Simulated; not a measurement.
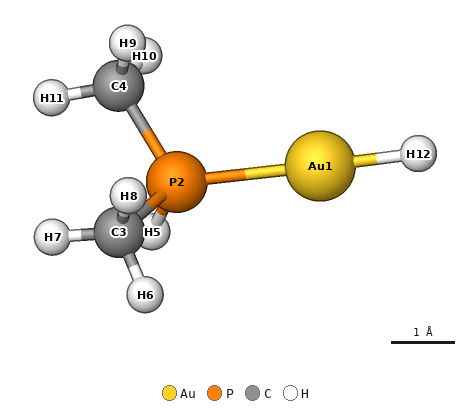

The structure (ball-and-stick view, seen at a tilt; atoms are numbered from 1 in the order of the input). Sticks mark near contacts. Bond lengths as drawn: Au–H 1.61 Å, Au–P 2.34 Å, C–H 1.10 Å, C–P 1.84 Å and H–P 1.42 Å.

Single-point calculation of C2H8AuP (charge +1)

C2H8AuP (Au(PMe2H)H), charge +1, multiplicity 2, computed with UKS PBE0-D4/def2-SVP.

The geometry comes from this level: r2SCAN-D4/def2-SVP.

**Input**
```yaml
crystal:
  periodic: [false, false, false]
  atoms:
    - {symbol: Au, position_ang: [-0.731066, 0.159605, -2.416297]}
    - {symbol: P, position_ang: [-0.511899, 0.110863, -0.083839]}
    - {symbol: C, position_ang: [0.031952, -1.488551, 0.633570]}
    - {symbol: C, position_ang: [0.644749, 1.341319, 0.634991]}
    - {symbol: H, position_ang: [-1.686500, 0.364826, 0.677771]}
    - {symbol: H, position_ang: [-0.692571, -2.270271, 0.361994]}
    - {symbol: H, position_ang: [0.124817, -1.439008, 1.729017]}
    - {symbol: H, position_ang: [1.003662, -1.761061, 0.195103]}
    - {symbol: H, position_ang: [1.642267, 1.187735, 0.196690]}
    - {symbol: H, position_ang: [0.308671, 2.352992, 0.364174]}
    - {symbol: H, position_ang: [0.708465, 1.256848, 1.730383]}
    - {symbol: H, position_ang: [-0.842549, 0.184703, -4.023566]}
basis:
  gaussian: {orbitals: def2-SVP}
total_charge: 1
magnetization: {spin_polarized: true, initial_magnetization: 1}
hamiltonian: {xc: pbe0, dispersion: d4}
output: {orbitals: {seedname: orbitals}}
```

Hardware: 4 threads of Arm Neoverse V2, 95 GiB of memory available, shared host.

Run as:
```bash
dft run in.yaml --threads 4 --pin off --events-out ev --progress --plain --max-ram 3916MiB
```

**Log**
```
Functional definition: PBE0
  name "PBE0"
  cite "Adamo & Barone, J. Chem. Phys. 110, 6158 (1999) doi:10.1063/1.478522"
  cite "Perdew, Burke & Ernzerhof, Phys. Rev. Lett. 77, 3865 (1996) doi:10.1103/PhysRevLett.77.3865"
  parent pbe
  parameter a = 0.25
  parameter kappa = 0.804
  parameter beta = 0.06672455060314922
  exchange = (1 - a)*pbe_x(kappa = kappa, mu = beta*pi^2/3) + a*exact_x
  correlation = pbe_c(beta = beta)
1198 factors; integrals over basis functions are off by at most 1.3e-3 eV
mean field evaluation 1: about -15157.4077 eV, gradient 4.7e1 eV
mean field evaluation 2: about -15152.6182 eV, gradient 5.6e1 eV
mean field evaluation 4: about -15167.9592 eV, gradient 2.9e0 eV
mean field evaluation 8: about -15168.2325 eV, gradient 2.4e-1 eV
mean field evaluation 16: about -15168.2331 eV, gradient 2.2e-3 eV
mean field evaluation 32: about -15167.9418 eV, gradient 1.6e0 eV
mean field -15168.23307323 eV, -557.4222840435 hartree, gradient 2.2e-5 eV, S^2 0.755792; 2 other end points of the search recorded, 0 dependent functions left out
reference -15168.23311053 eV, -557.4222854142 hartree; 27, 26 occupied and 91, 92 virtual orbitals, 1198 factors
Total energy: -15168.45030346 eV, -557.4302671073 hartree
```

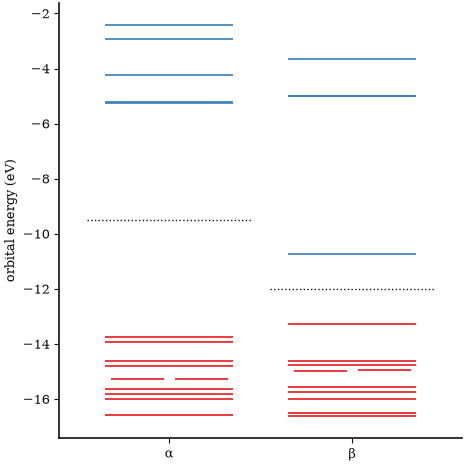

Orbital energies near the frontier for α and β spins; the dotted line parts filled from empty levels, and levels within 0.02 eV of each other stand side by side. α: highest filled −13.73 eV, lowest empty −5.25 eV, 8.48 eV apart; β: highest filled −13.26 eV, lowest empty −10.73 eV, 2.53 eV apart.

**Key numbers**

```json
{"quantity": "outcome", "value": "converged"}
{"quantity": "total energy", "value": "−15168.4503 eV"}
{"quantity": "mean-field energy", "value": "−15168.2331 eV"}
{"quantity": "dispersion energy", "value": "−0.2172 eV"}
{"quantity": "⟨S²⟩", "value": "0.756"}
{"quantity": "SCF solution under orbital rotations", "value": "stable"}
{"quantity": "HOMO (either spin)", "value": "−13.26 eV"}
{"quantity": "LUMO (either spin)", "value": "−10.73 eV"}
{"quantity": "wall time", "value": "3.9 s (CPU time 14 s)"}
{"quantity": "peak memory", "value": "0.36 GiB"}
```
